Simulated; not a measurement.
# Run report: GeLiH3S, single-point calculation

GeLiH3S, computed with RKS wB97M-V/def2-TZVPP.

The geometry comes from this level: PBE0-D4/def2-TZVP.

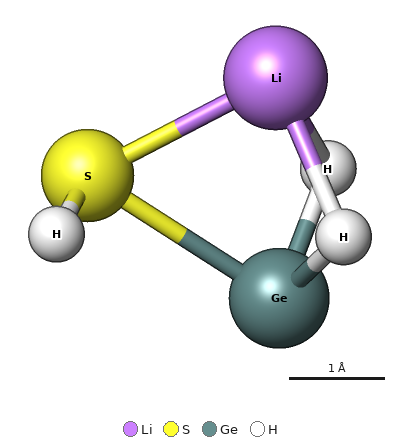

Figure 1. The structure as given in the input (ball-and-stick view, seen at a tilt). Sticks mark near contacts.

Input:
```yaml
crystal:
  periodic: [false, false, false]
  atoms:
    - {symbol: Li, position_ang: [0.851535, -0.379184, 1.492585]}
    - {symbol: S, position_ang: [0.599633, -1.955372, -0.152158]}
    - {symbol: Ge, position_ang: [-0.165948, 0.296281, -0.703114]}
    - {symbol: H, position_ang: [1.761180, -1.888223, -0.821665]}
    - {symbol: H, position_ang: [1.114161, 0.909262, 0.160979]}
    - {symbol: H, position_ang: [-0.938674, 0.213608, 0.743580]}
basis:
  gaussian: {orbitals: def2-TZVPP}
hamiltonian: {xc: {name: wB97M-V}}
```

Hardware: 2 threads of Arm Neoverse V1, 23 GiB of memory available, shared host.

Run as:
```bash
dft run in.yaml --threads 2 --pin off --events-out ev --progress --plain --max-ram 4352MiB
```

Log:
```
Functional definition: wB97M-V
  name "wB97M-V"
  cite "Mardirossian & Head-Gordon, J. Chem. Phys. 144, 214110 (2016) doi:10.1063/1.4952647"
  cite "Becke, J. Chem. Phys. 107, 8554 (1997) doi:10.1063/1.475007"
  cite "Vydrov & Van Voorhis, J. Chem. Phys. 133, 244103 (2010) doi:10.1063/1.3521275"
  # Of w^i u^j: cxij and so on, Table III.
  parameter omega = 0.3/bohr
  parameter cx = 0.15
  parameter cx01 = 1.007
  parameter cx10 = 0.259
  parameter css00 = 0.443
  parameter css04 = -1.437
  parameter css10 = -4.535
  parameter css20 = -3.390
  parameter css43 = 4.278
  parameter cos00 = 1.000
  parameter cos10 = 1.358
  parameter cos20 = 2.924
  parameter cos21 = -8.812
  parameter cos60 = -1.390
  parameter cos61 = 9.142
  parameter b = 6.0
  parameter c = 0.01
  gx(w, u) = 1 - cx + cx01*u + cx10*w
  gss(w, u) = css00 + css04*u^4 + css10*w + css20*w^2 + css43*w^4*u^3
  gos(w, u) = cos00 + cos10*w + (cos20 + cos21*u)*w^2 + (cos60 + cos61*u)*w^6
  exchange = spin_sum(e_x_unif_sr(omega)*gx(b97_w, b97_u_x)) + cx*exact_x_sr(omega) + exact_x_lr(omega)
  correlation = spin_sum(e_c_pw_mod_same_spin*gss(b97_w, b97_u_same))
      + integral(e_c_pw_mod_opposite_spin*gos(b97_w_opposite, b97_u_opposite)) + vv10(b, c)
999 factors; their error is unknown
232 factors; integrals over basis functions are off by at most 1.2e-5 eV
mean field evaluation 1: about -67603.6389 eV, gradient 1.9e1 eV
mean field evaluation 2: about -67604.1893 eV, gradient 1.5e1 eV
mean field evaluation 4: about -67604.4940 eV, gradient 9.9e-1 eV
mean field evaluation 8: about -67604.6622 eV, gradient 1.3e-1 eV
mean field evaluation 16: about -67604.6623 eV, gradient 6.1e-5 eV
mean field -67604.66231071 eV, -2484.4255158325 hartree, gradient 6.1e-5 eV, S^2 0.000000; 0 other end points of the search recorded, 0 dependent functions left out
reference -67604.66236167 eV, -2484.4255177053 hartree; 27, 27 occupied and 124, 124 virtual orbitals, 999 factors
Total energy: -67604.66236167 eV, -2484.4255177053 hartree
```

Results in brief:

| quantity | value |
| --- | --- |
| outcome | converged |
| total energy | −67604.6624 eV |
| SCF solution under orbital rotations | stable |
| wall time | 9 s (CPU time 17 s) |
| peak memory | 0.44 GiB |
